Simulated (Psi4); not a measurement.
# OCS (SMILES O=C=S) at MP3/def2-TZVP

What is the vertical singlet–triplet gap of OCS at MP3/def2-TZVP? 

The results are computed with Psi4 1.11.

**Experimental background.**

Microwave absorption spectroscopy gives ground-state bond lengths of $116 \pm 2$ pm for O–C and $156 \pm 3$ pm for C–S, quoted from earlier work [4]. These margins are unusually wide for microwave work on so small a molecule.

Laser-induced electron diffraction images the molecule within femtoseconds of ionization. For a cold beam of nearly pure ground-state OCS, a fit of scattering theory to the data gives $115 \pm 3$ pm for O–C and $155 \pm 4$ pm for C–S [4]. Both agree with the microwave values within the uncertainties. Freeing the O–S distance in the fit gives 270 pm, which the source takes as a linear molecule without sign of stretching [4].

Infrared spectroscopy of ices gives band positions for OCS in condensed surroundings. The C–O stretch lies at $2049\ \mathrm{cm^{-1}}$ in solid OCS on compact amorphous solid water at 10 K [2], and near $2040\ \mathrm{cm^{-1}}$ for OCS formed in irradiated CO:H$_2$S ice at 6 and 25 K [3]. In irradiated $^{13}$C$^{18}$O:CS$_2$ ice at 7 K, $^{18}$O$^{13}$CS is clearly identified at $1955\ \mathrm{cm^{-1}}$, whereas the $^{18}$OCS feature at $2009\ \mathrm{cm^{-1}}$ overlaps with C$_3$S$_2$ bands [3]. A band at $860\ \mathrm{cm^{-1}}$, seen when OCS and H atoms are codeposited on the water ice at 10 K, is assigned to the C–S stretch [2]. A harmonic calculation on the free molecule should place the C–O stretch higher, because anharmonicity lowers the fundamental by roughly $30\ \mathrm{cm^{-1}}$ and the ice lowers it further.

Infrared measurements in liquid argon give complexation enthalpies, from which energies for the isolated tetrel-bonded complexes are derived with large computed solvation, thermal and zero-point corrections: $-14.1 \pm 0.9$ kJ/mol with trimethylamine and $-13.6 \pm 1.2$ kJ/mol with dimethyl ether [1]. The difference lies within the uncertainties.

The experimental dipole moment, quoted from earlier work, is 0.715 D, described as pointing from O to S [1].

Sources

[1] "A Combined Experimental/Quantum-Chemical Study of Tetrel, Pnictogen, and Chalcogen Bonds of Linear Triatomic Molecules" (2021, doi:10.3390/molecules26226767)
[2] "Successive H-atom addition to solid OCS on compact amorphous solid water" (2021, arXiv:2109.02296)
[3] "Ice origins of OCS and chemistry of CS2-bearing ice mantles" (2024, arXiv:2410.07736)
[4] "Atomic-resolution imaging of carbonyl sulfide by laser-induced electron diffraction" (2019, arXiv:1905.03541)

This is context; the session makes no direct comparison.

### Step 1. The molecule

OCS has 3 atoms, charge 0, and is taken as a singlet. As SMILES, `O=C=S`. The shape is that of a PBE0-D4/def2-TZVP optimisation.

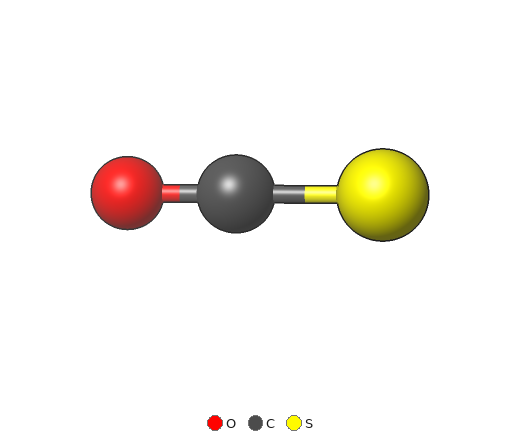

Viewed from a chosen angle; oxygen red, carbon dark grey, sulfur yellow.

### Step 2. A single-point energy at MP3/def2-TZVP

Contents of cos.dat:

```
memory 1600 mb

molecule {
  0 1
  O      1.74230859     1.29334746     1.10010406
  C      0.18281211     0.13568234     0.11542447
  S     -1.92510180    -1.42902979    -1.21552854
  units bohr
  symmetry c1
}

set puream true
set e_convergence 1e-09
set d_convergence 1e-08
set scf_type pk
set num_frozen_docc 7
set mp_type conv

E = energy('mp3/def2-TZVP')
```

On the command line:

```bash
psi4 cos.dat cos.out -n 1
```

cos.out:

```text
[...]
  Running in c1 symmetry.
[...]
  Nuclear repulsion =   79.654995880865258
[...]
  Multiplicity = 1
[...]
  Nalpha       = 15
  Nbeta        = 15
[...]
    Number of basis functions: 99
[...]
   @RHF iter   1:  -510.27832269441842   -5.89820e-01   4.14174e-03 DIIS/ADIIS
[...]
   @RHF iter  11:  -510.34022027275148   -1.19940e-11   5.97027e-09 DIIS
[...]
    Orbital Energies [Eh]
    ---------------------
    Doubly Occupied:
       1A    -91.986867     2A    -20.655641     3A    -11.433150
       4A     -8.993373     5A     -6.675256     6A     -6.672559
       7A     -6.672559     8A     -1.508711     9A     -1.091073
      10A     -0.778865    11A     -0.661656    12A     -0.661656
      13A     -0.636829    14A     -0.420120    15A     -0.420120
[...]
  @RHF Final Energy:  -510.34022027275148
   => Energetics <=
    Nuclear Repulsion Energy =             79.6549958808652576
    One-Electron Energy =                -861.4535677974280361
    Two-Electron Energy =                 271.4583516438112838
    Total Energy =                       -510.3402202727514805
[...]
 Multipole Moments:
 ------------------------------------------------------------------------------------
     Multipole            Electronic (a.u.)      Nuclear  (a.u.)        Total (a.u.)
 ------------------------------------------------------------------------------------
 L = 1.  Multiply by 2.5417464519 to convert [e a0] to [Debye]
 Dipole X            :         -0.0000036            0.0000003           -0.0000033
 Dipole Y            :          0.0000011           -0.0000001            0.0000010
 Dipole Z            :         -0.2663121           -0.0192484           -0.2855605
 Magnitude           :                                                    0.2855605
[...]
	SCS-MP2 Total Energy (a.u.)        :  -510.86475862504983
	SOS-MP2 Total Energy (a.u.)        :  -510.85665506731033
[...]
	SOS-PI-MP2 Total Energy (a.u.)     :  -510.89638082073793
[...]
	MP2 Total Energy (a.u.)            :  -510.88096574052872
[...]
	SCS-MP3 Total Energy (a.u.)        :  -510.86473513069359
[...]
	MP3 Total Energy (a.u.)            :  -510.88087176310364
[...]
```

Run time: 6.9 s. Hardware: 1 thread of Intel Xeon 6975P-C (Granite Rapids), shared host; peak memory 0.94 GiB.

### Step 3. The triplet

Contents of job.py:

```python
import psi4

psi4.set_memory(1600000000)
psi4.set_num_threads(1)
psi4.core.set_output_file('psi4.out', False)

geom = psi4.geometry("""
0 3
O      1.74230859     1.29334746     1.10010406
C      0.18281211     0.13568234     0.11542447
S     -1.92510180    -1.42902979    -1.21552854
units bohr
symmetry c1
no_reorient
no_com
""")

options = {'reference': 'uhf', 'puream': True, 'e_convergence': 1e-09, 'd_convergence': 1e-08, 'scf_type': 'pk', 'num_frozen_docc': 7, 'maxiter': 100, 'mp_type': 'conv'}
psi4.set_options(options)

e_tot, wfn = psi4.energy('mp3/def2-TZVP', molecule=geom, return_wfn=True)
print(f'total energy {e_tot:.8f} hartree = {e_tot * 27.211386:.5f} eV')
for k, v in sorted(psi4.core.scalar_variables().items()):
    print(f'{k:45s} {v:18.10f}')
```

On the command line:

```bash
python job.py
```

psi4.out:

```text
[...]
  Running in c1 symmetry.
[...]
  Nuclear repulsion =   79.654995880865272
[...]
  Multiplicity = 3
[...]
  Nalpha       = 16
  Nbeta        = 14
[...]
    Number of basis functions: 99
[...]
   @UHF iter   1:  -510.09742510110613   -4.08923e-01   4.15555e-03 ADIIS/DIIS
[...]
   @UHF iter  21:  -510.18268637536323   -1.06297e-11   7.48730e-09 DIIS
[...]
   @S^2 Observed:                2.032739348E+00
[...]
    Orbital Energies [Eh]
    ---------------------
    Alpha Occupied:
       1A    -92.044929     2A    -20.623273     3A    -11.323874
       4A     -9.046921     5A     -6.742971     6A     -6.724119
       7A     -6.723319     8A     -1.482058     9A     -1.135699
      10A     -0.774400    11A     -0.719682    12A     -0.669841
      13A     -0.627804    14A     -0.552245    15A     -0.451213
      16A     -0.262951
    Alpha Virtual:
      17A      0.133089    18A      0.147070    19A      0.206225
      20A      0.250431    21A      0.308994    22A      0.326125
      23A      0.394553    24A      0.427369    25A      0.429070
[...]
  @UHF Final Energy:  -510.18268637536323
   => Energetics <=
    Nuclear Repulsion Energy =             79.6549958808652718
    One-Electron Energy =                -861.2842067070989742
    Two-Electron Energy =                 271.4465244508704700
    Total Energy =                       -510.1826863753632324
  UHF NO Occupations:
  HONO-2 :   14  A 1.9915524
  HONO-1 :   15  A 1.0000000
[...]
 Multipole Moments:
 ------------------------------------------------------------------------------------
     Multipole            Electronic (a.u.)      Nuclear  (a.u.)        Total (a.u.)
 ------------------------------------------------------------------------------------
 L = 1.  Multiply by 2.5417464519 to convert [e a0] to [Debye]
 Dipole X            :         15.1640016          -15.7662874           -0.6022859
 Dipole Y            :         11.2565237          -11.7036029           -0.4470792
 Dipole Z            :          9.5747894           -9.9550773           -0.3802879
 Magnitude           :                                                    0.8409798
[...]
	SCS-MP2 Total Energy (a.u.)        :  -510.66038287279065
	SOS-MP2 Total Energy (a.u.)        :  -510.65331529044659
[...]
	SOS-PI-MP2 Total Energy (a.u.)     :  -510.68951751468376
[...]
	MP2 Total Energy (a.u.)            :  -510.67451803747878
[...]
	SCS-MP3 Total Energy (a.u.)        :  -510.66425173657444
[...]
	MP3 Total Energy (a.u.)            :  -510.68999349261384
[...]
```

Run time: 15 s. Hardware: 1 thread of Intel Xeon 6975P-C (Granite Rapids), shared host; peak memory 1 GiB.

### Step 4. What came out

At MP3/def2-TZVP, 7 core orbitals frozen:

| quantity | value |
| --- | --- |
| singlet: total energy | -510.88087 Eh |
| singlet: HOMO energy (Hartree–Fock orbitals) | -11.43 eV |
| singlet: LUMO energy (Hartree–Fock orbitals) | 3.11 eV |
| singlet: HOMO–LUMO gap (Hartree–Fock orbitals) | 14.54 eV |
| singlet: correlation energy (7 core orbitals frozen) | -540.7 mEh |
| triplet: total energy | -510.68999 Eh |
| triplet: HOMO energy (Hartree–Fock orbitals) (highest over α and β) | -7.16 eV |
| triplet: LUMO energy (Hartree–Fock orbitals) (lowest over α and β) | -1.19 eV |
| triplet: correlation energy (7 core orbitals frozen) | -507.3 mEh |
| triplet: ⟨S²⟩ of the reference determinant | 2.033 |
| vertical energy of the triplet above the singlet | 5.194 eV |

**Reading.** At this shape the triplet lies 5.19 eV (120 kcal/mol) above the singlet.
